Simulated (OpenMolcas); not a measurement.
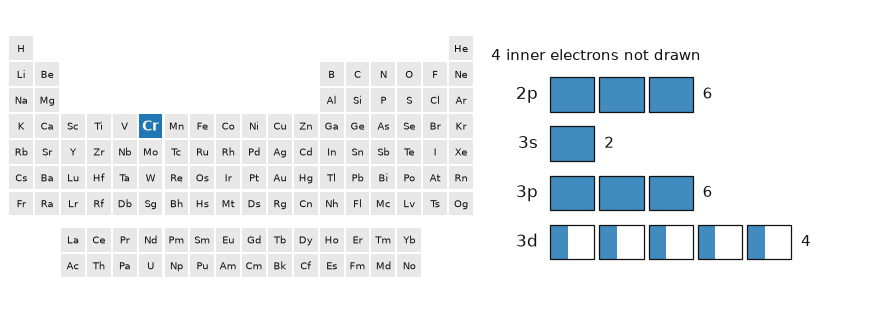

Left, the place of chromium in the periodic table; right, the outer shells of the leading configuration of the lowest level: a box for each of the 2l + 1 orbitals, shaded by the share of the shell that is filled, with the electron count at the right.

**Multiconfigurational calculation for Cr²⁺ (part 1 of 2)**

- system: Cr²⁺, among 6 point charges of −2 e at 1.68 Å, octahedron (Oh), whose field is part of the energies.
- method: state-averaged CASSCF, active space 4 electrons in the shell 3d, basis ANO-RCC-VDZP, DKH2 scalar Hamiltonian, spin-orbit coupling by RASSI with atomic mean-field integrals (OpenMolcas)

Input:
```
&GATEWAY
Coord
1

Cr 0.0 0.0 0.0
Basis=ANO-RCC-VDZP
Group=XYZ
NoMove
AngMom=0.0 0.0 0.0
AMFI
XField
3 Angstrom 0
1.680000 0.000000 0.000000 -2.000000
0.000000 1.680000 0.000000 -2.000000
0.000000 0.000000 1.680000 -2.000000
&SEWARD
&RASSCF
FileOrb=start.orb
Symmetry=1
Spin=5
nActEl=4 0 0
Inactive=3 6
Ras2=5 0
CIRoot=5 5 1
SDav=5
CIMx=300
Iter=120 100
PrWF=0.3
OrbListing=Nothing
MaxOrb=0
>>> COPY $Project.JobIph JOB001
&RASSCF
FileOrb=start.orb
Symmetry=1
Spin=3
nActEl=4 0 0
Inactive=3 6
Ras2=5 0
CIRoot=45 45 1
SDav=45
CIMx=300
Iter=120 100
PrWF=0.3
OrbListing=Nothing
MaxOrb=0
>>> COPY $Project.JobIph JOB002
&RASSCF
FileOrb=start.orb
Symmetry=1
Spin=1
nActEl=4 0 0
Inactive=3 6
Ras2=5 0
CIRoot=50 50 1
SDav=50
CIMx=300
Iter=120 100
PrWF=0.3
OrbListing=Nothing
MaxOrb=0
>>> COPY $Project.JobIph JOB003
&RASSI
NrOfJobIphs=3 5 45 50
1 2 3 4 5
1 2 3 4 5 6 7 8 9 10 11 12 13 14 15 16 17 18 19 20 21 22 23 24 25 26 27
28 29 30 31 32 33 34 35 36 37 38 39 40 41 42 43 44 45
1 2 3 4 5 6 7 8 9 10 11 12 13 14 15 16 17 18 19 20 21 22 23 24 25 26 27
28 29 30 31 32 33 34 35 36 37 38 39 40 41 42 43 44 45 46 47 48 49 50
IphNames
JOB001
JOB002
JOB003
EJob
SpinOrbit
DIPRint=1.0
SOCoupling=1000.0
Subsets=2
Property=9
'ANGMOM' 1 'ANGMOM' 2 'ANGMOM' 3 'MLTPL  1' 1 'MLTPL  1' 2 'MLTPL  1' 3
'AMFI' 1 'AMFI' 2 'AMFI' 3
SOProperty=3
'ANGMOM' 1 'ANGMOM' 2 'ANGMOM' 3
```

The file start.orb holds starting orbitals from an earlier step. A driver script formed the levels outside the program, from RASSI's spin-orbit matrix and the active-space energies, averaged over the components of each term or state.

Hardware: 1 thread of Arm Neoverse V1, 24 GiB of memory available, shared host.

Launched with:
```bash
OMP_NUM_THREADS=1 MOLCAS_MEM=1689 MOLCAS_PROJECT=a pymolcas a.inp > a.log  # once for each step of the input, in one work folder
```

Log (extracts):
```
--- SEWARD ---
Basis set label: CR.ANO-RCC...5S4P2D1F.

      Electronic valence basis set:
      ------------------
      Associated Effective Charge  24.000000 au
      Associated Actual Charge     24.000000 au
      Nuclear Model: Point charge

      Shell  nPrim  nBasis  Cartesian Spherical Contaminant
         s      21       5        X
         p      15       4        X
         d      10       2                 X
         f       6       1                 X
                  Relativistic Douglas-Kroll-Hess integrals:
                    - DKH order of Hamiltonian: 2
                    - DKH order of Properties : 0
                  Atomic mean-field integrals
--- RASSCF ---
Wave function specifications:
      -----------------------------

      Number of closed shell electrons          18
      Number of electrons in active shells       4
      Max number of holes in RAS1 space          0
      Max nr of electrons in RAS3 space          0
      Number of inactive orbitals                9
      Number of active orbitals                  5
      Number of secondary orbitals              20
      Spin quantum number                      2.0
      State symmetry                             1
Orbital specifications:
      -----------------------

      Symmetry species                           1   2
                                                ag  au
      Frozen orbitals                            0   0
      Inactive orbitals                          3   6
      Active orbitals                            5   0
      RAS1 orbitals                              0   0
      RAS2 orbitals                              5   0
      RAS3 orbitals                              0   0
      Secondary orbitals                         7  13
      Deleted orbitals                           0   0
      Number of basis functions                 15  19
      Number of CSFs                             5
      Number of root(s) required                 5
      Iter CI   SX   CI       RASSCF       Energy    max ROT     max BLB   max BLB  Level Ln srch  Step   QN
          iter iter root      energy       change     param      element    value   shift minimum  type update
 Nr of preliminary CI iterations:   1
      Total energies have been shifted. Add                -1000.00 au
        1   1    7    0   -56.42324599    0.00E+00  -1.05E-01*   4  10 2 -1.72E-01*  0.72   0.00    SX    NO
        2   1    7    0   -56.47418044   -5.09E-02*  2.59E-02    6  12 2  7.54E-02*  0.83   0.00    SX    NO
        3   1    6    0   -56.48102140   -6.84E-03*  1.70E-02    8  15 1  2.57E-02*  0.80   0.00    SX    NO
        4   1    6    0   -56.48248382   -1.46E-03* -6.61E-03    6  13 1  9.99E-03*  0.81   0.00    SX    NO
        5   1    5    0   -56.48287448   -3.91E-04* -6.76E-03    6  13 1  5.88E-03*  0.81   2.05    LS   YES
        6   1    6    0   -56.48301369   -1.39E-04* -1.71E-03    5  11 2 -5.86E-03*  0.81   1.03    QN   YES
        7   1    5    0   -56.48303135   -1.77E-05*  3.34E-04    8  15 1 -5.51E-04*  0.81   0.90    QN   YES
        8   1    5    0   -56.48303227   -9.24E-07*  1.48E-04    3  10 1 -1.93E-04*  0.81   1.39    QN   YES
        9   1    4    0   -56.48303240   -1.33E-07* -1.13E-05    3  10 1 -4.58E-05   0.81   1.07    QN   YES
       10   1    4    0   -56.48303241   -2.16E-09  -2.32E-06    6   9 2  1.13E-05   0.81   1.16    QN   YES
      Convergence after 10 iterations
       11   1    4    0   -56.48303241   -1.06E-10  -2.32E-06    4  10 2  2.26E-06   0.81   1.16    QN   YES
      Natural orbitals and occupation numbers for root  1
      sym 1:   1.000000   1.000000   1.000000   1.000000   0.000000
      Natural orbitals and occupation numbers for root  2
      sym 1:   1.000000   1.000000   0.000000   1.000000   1.000000
      Natural orbitals and occupation numbers for root  3
      sym 1:   0.000000   1.000000   1.000000   1.000000   1.000000
::    RASSCF root number  1 Total energy:  -1056.52543106
::    RASSCF root number  2 Total energy:  -1056.52543106
::    RASSCF root number  3 Total energy:  -1056.45476663
::    RASSCF root number  4 Total energy:  -1056.45476663
::    RASSCF root number  5 Total energy:  -1056.45476663
--- RASSCF ---
Wave function specifications:
      -----------------------------

      Number of closed shell electrons          18
      Number of electrons in active shells       4
      Max number of holes in RAS1 space          0
      Max nr of electrons in RAS3 space          0
      Number of inactive orbitals                9
      Number of active orbitals                  5
      Number of secondary orbitals              20
      Spin quantum number                      1.0
      State symmetry                             1
Orbital specifications:
      -----------------------

      Symmetry species                           1   2
                                                ag  au
      Frozen orbitals                            0   0
      Inactive orbitals                          3   6
      Active orbitals                            5   0
      RAS1 orbitals                              0   0
      RAS2 orbitals                              5   0
      RAS3 orbitals                              0   0
      Secondary orbitals                         7  13
      Deleted orbitals                           0   0
      Number of basis functions                 15  19
      Number of CSFs                            45
      Number of root(s) required                45
      Iter CI   SX   CI       RASSCF       Energy    max ROT     max BLB   max BLB  Level Ln srch  Step   QN
          iter iter root      energy       change     param      element    value   shift minimum  type update
 Nr of preliminary CI iterations:   1
      Total energies have been shifted. Add                -1000.00 au
        1   1    4    0   -56.35165666    0.00E+00  -1.04E-02    8  15 1 -1.53E-02*  0.77   0.00    SX    NO
        2   1    6    0   -56.35283300   -1.18E-03*  1.83E-03    4  12 2 -1.50E-02*  0.76   0.00    SX    NO
        3   1    6    0   -56.35299325   -1.60E-04* -1.36E-03    3  10 1 -2.15E-03*  0.76   0.00    SX    NO
        4   1    5    0   -56.35301811   -2.49E-05*  4.09E-04    4  12 2 -1.76E-03*  0.76   0.00    SX    NO
        5   1    5    0   -56.35302221   -4.10E-06* -2.54E-04    3  10 1 -4.78E-04*  0.76   1.62    LS   YES
        6   1    5    0   -56.35302292   -7.07E-07*  1.15E-04    4  12 2  4.04E-04*  0.76   1.00    QN   YES
        7   1    4    0   -56.35302305   -1.31E-07* -2.58E-05    4   9 2  4.68E-05   0.76   0.84    QN   YES
        8   1    4    0   -56.35302305   -5.88E-09  -4.50E-06    4   9 2  8.71E-06   0.76   1.07    QN   YES
      Convergence after  8 iterations
        9   1    4    0   -56.35302305   -2.11E-10  -4.50E-06    4  12 2  4.17E-06   0.76   1.07    QN   YES
      Natural orbitals and occupation numbers for root  1
      sym 1:   1.000086   1.938812   0.017304   0.043903   0.999895
      Natural orbitals and occupation numbers for root  2
      sym 1:   1.941747   1.002694   0.042000   0.016509   0.997050
      Natural orbitals and occupation numbers for root  3
      sym 1:   0.042042   1.002691   0.016519   0.997057   1.941692
::    RASSCF root number  1 Total energy:  -1056.49668327
::    RASSCF root number  2 Total energy:  -1056.49668327
::    RASSCF root number  3 Total energy:  -1056.49668327
::    RASSCF root number  4 Total energy:  -1056.44012622
::    RASSCF root number  5 Total energy:  -1056.44012622
::    RASSCF root number  6 Total energy:  -1056.44012622
::    RASSCF root number  7 Total energy:  -1056.43903324
::    RASSCF root number  8 Total energy:  -1056.43903324
::    RASSCF root number  9 Total energy:  -1056.43610755
::    RASSCF root number 10 Total energy:  -1056.43610755
::    RASSCF root number 11 Total energy:  -1056.43610755
::    RASSCF root number 12 Total energy:  -1056.42533801
::    RASSCF root number 13 Total energy:  -1056.42424061
::    RASSCF root number 14 Total energy:  -1056.40472918
::    RASSCF root number 15 Total energy:  -1056.40472918
::    RASSCF root number 16 Total energy:  -1056.38388333
::    RASSCF root number 17 Total energy:  -1056.38388333
::    RASSCF root number 18 Total energy:  -1056.38388333
::    RASSCF root number 19 Total energy:  -1056.37162604
::    RASSCF root number 20 Total energy:  -1056.37162604
::    RASSCF root number 21 Total energy:  -1056.37162604
::    RASSCF root number 22 Total energy:  -1056.35718641
::    RASSCF root number 23 Total energy:  -1056.35718641
::    RASSCF root number 24 Total energy:  -1056.35718641
::    RASSCF root number 25 Total energy:  -1056.34826346
::    RASSCF root number 26 Total energy:  -1056.34826346
::    RASSCF root number 27 Total energy:  -1056.34826346
::    RASSCF root number 28 Total energy:  -1056.34504825
::    RASSCF root number 29 Total energy:  -1056.34504825
::    RASSCF root number 30 Total energy:  -1056.32742180
--- RASSCF ---
Wave function specifications:
      -----------------------------

      Number of closed shell electrons          18
      Number of electrons in active shells       4
      Max number of holes in RAS1 space          0
      Max nr of electrons in RAS3 space          0
      Number of inactive orbitals                9
      Number of active orbitals                  5
      Number of secondary orbitals              20
      Spin quantum number                      0.0
      State symmetry                             1
Orbital specifications:
      -----------------------

      Symmetry species                           1   2
                                                ag  au
      Frozen orbitals                            0   0
      Inactive orbitals                          3   6
      Active orbitals                            5   0
      RAS1 orbitals                              0   0
      RAS2 orbitals                              5   0
      RAS3 orbitals                              0   0
      Secondary orbitals                         7  13
      Deleted orbitals                           0   0
      Number of basis functions                 15  19
      Number of CSFs                            50
      Number of root(s) required                50
      Iter CI   SX   CI       RASSCF       Energy    max ROT     max BLB   max BLB  Level Ln srch  Step   QN
          iter iter root      energy       change     param      element    value   shift minimum  type update
 Nr of preliminary CI iterations:   1
      Total energies have been shifted. Add                -1000.00 au
        1   1    4    0   -56.28869260    0.00E+00  -6.49E-03    6  13 1 -9.76E-03*  0.75   0.00    SX    NO
        2   1    6    0   -56.28897729   -2.85E-04* -1.11E-03    4  12 2 -7.46E-03*  0.75   0.00    SX    NO
        3   1    5    0   -56.28901571   -3.84E-05*  8.78E-04    6  13 1 -1.32E-03*  0.75   0.00    SX    NO
        4   1    5    0   -56.28902154   -5.83E-06* -2.52E-04    4  12 2 -8.66E-04*  0.75   0.00    SX    NO
        5   1    5    0   -56.28902248   -9.41E-07*  1.46E-04    3  10 1 -2.12E-04*  0.75   1.58    LS   YES
        6   1    5    0   -56.28902263   -1.47E-07* -8.92E-05    4  12 2  2.11E-04*  0.75   1.00    QN   YES
        7   1    4    0   -56.28902267   -4.14E-08* -1.40E-05    1  10 2  2.23E-05   0.75   0.86    QN   YES
        8   1    3    0   -56.28902267   -1.60E-09   2.78E-06    4  12 2  4.62E-06   0.75   1.08    QN   YES
      Convergence after  8 iterations
        9   1    3    0   -56.28902267   -6.30E-11   2.78E-06    4  12 2  2.21E-06   0.75   1.08    QN   YES
      Natural orbitals and occupation numbers for root  1
      sym 1:   1.883982   0.998699   0.089264   0.998820   0.029236
      Natural orbitals and occupation numbers for root  2
      sym 1:   1.004020   1.888928   0.086135   0.993787   0.027130
      Natural orbitals and occupation numbers for root  3
      sym 1:   1.888922   1.005501   0.027128   0.992322   0.086127
::    RASSCF root number  1 Total energy:  -1056.45376710
::    RASSCF root number  2 Total energy:  -1056.45376710
::    RASSCF root number  3 Total energy:  -1056.45376710
::    RASSCF root number  4 Total energy:  -1056.44770539
::    RASSCF root number  5 Total energy:  -1056.44770539
::    RASSCF root number  6 Total energy:  -1056.42008802
::    RASSCF root number  7 Total energy:  -1056.39781430
::    RASSCF root number  8 Total energy:  -1056.39781430
::    RASSCF root number  9 Total energy:  -1056.39781430
::    RASSCF root number 10 Total energy:  -1056.39706787
::    RASSCF root number 11 Total energy:  -1056.38854323
::    RASSCF root number 12 Total energy:  -1056.38854323
::    RASSCF root number 13 Total energy:  -1056.38854323
::    RASSCF root number 14 Total energy:  -1056.37241354
::    RASSCF root number 15 Total energy:  -1056.37241352
::    RASSCF root number 16 Total energy:  -1056.32545752
::    RASSCF root number 17 Total energy:  -1056.32545752
::    RASSCF root number 18 Total energy:  -1056.32545752
::    RASSCF root number 19 Total energy:  -1056.32029525
::    RASSCF root number 20 Total energy:  -1056.31685866
::    RASSCF root number 21 Total energy:  -1056.31685866
::    RASSCF root number 22 Total energy:  -1056.31420743
::    RASSCF root number 23 Total energy:  -1056.31420743
::    RASSCF root number 24 Total energy:  -1056.31420742
::    RASSCF root number 25 Total energy:  -1056.31078910
::    RASSCF root number 26 Total energy:  -1056.31078910
::    RASSCF root number 27 Total energy:  -1056.31078910
::    RASSCF root number 28 Total energy:  -1056.30192850
::    RASSCF root number 29 Total energy:  -1056.27180928
::    RASSCF root number 30 Total energy:  -1056.27180928
```

(Continued in part 2.) Outcome of the run: converged.

Run time: the OpenMolcas run behind this took 23 s (wall time) on one thread of Arm Neoverse V1. The machine was shared with other jobs.
